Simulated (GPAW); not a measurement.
Two runs for the Li K edge of atom 7 in LiMoO2 (C2/m). Run A: GPAW, LDA, excited-electron core hole (neutral cell), 32-atom cell with 6.8 Å between holes, 3×4×3 k points, dipole transitions, Gaussian full width 0.9 eV up to 4 eV, rising linearly to 3.5 eV at 25 eV. Run B differs in one choice.

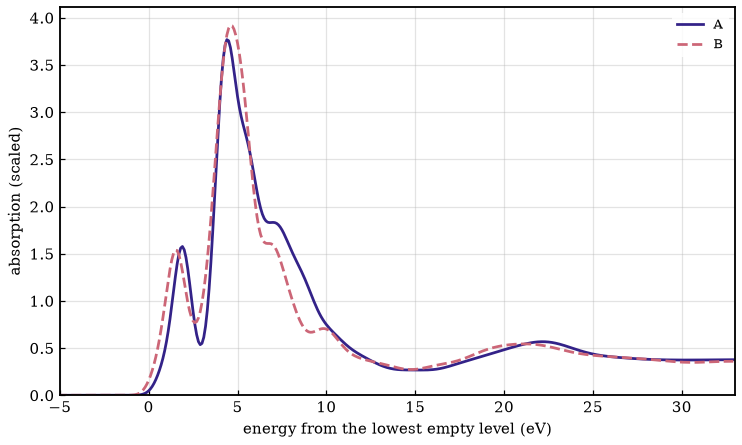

Energy from the lowest empty level; intensity scaled to a mean of 1 over the first 20 eV.

Q: What was changed?
a) the plane-wave cutoff
b) the size of the supercell
c) the volume of the cell
d) the broadening

(b): run B changes the supercell atoms from 32 to 8, and the k mesh follows the cell. Against the first run the r.m.s. difference is 18 %. The highest intensity below 16 eV goes from 4.4 eV (3.77) to 4.6 eV (3.92). Other settings could leave a like mark; this is the one that was changed.

Wall times of the underlying runs (GPAW, LDA, LiMoO2, cutoff 500 eV), all on 4 MPI ranks of Arm Neoverse N1, shared host:

| run | atoms | k-mesh | spectrum's k-mesh | empty bands | core hole | wall time |
| --- | --- | --- | --- | --- | --- | --- |
| SCF | 8 | 8×8×5 | – | – | – | 2.2 min |
| core-level spectrum | 32 | 3×3×3 | 3×4×3 | 235 | XCH | 27 min |
| core-level spectrum (altered settings) | 8 | 5×4×5 | 7×4×7 | 61 | XCH | 2.9 min |

[Hosts, paths, dates, database ids (printed as entryN), source tags and the programs' standing remarks are cut or masked in the printed files.]

[Lists of maxima count a maximum above −3 eV only where it reaches 4 % of the highest in the window and stands out from its surroundings by 2 % of it (1.5 % where it reaches 55 %); shoulders and weaker maxima are passed over, and of the rest the first, up to two pre-edge ones and the few strongest are named.]
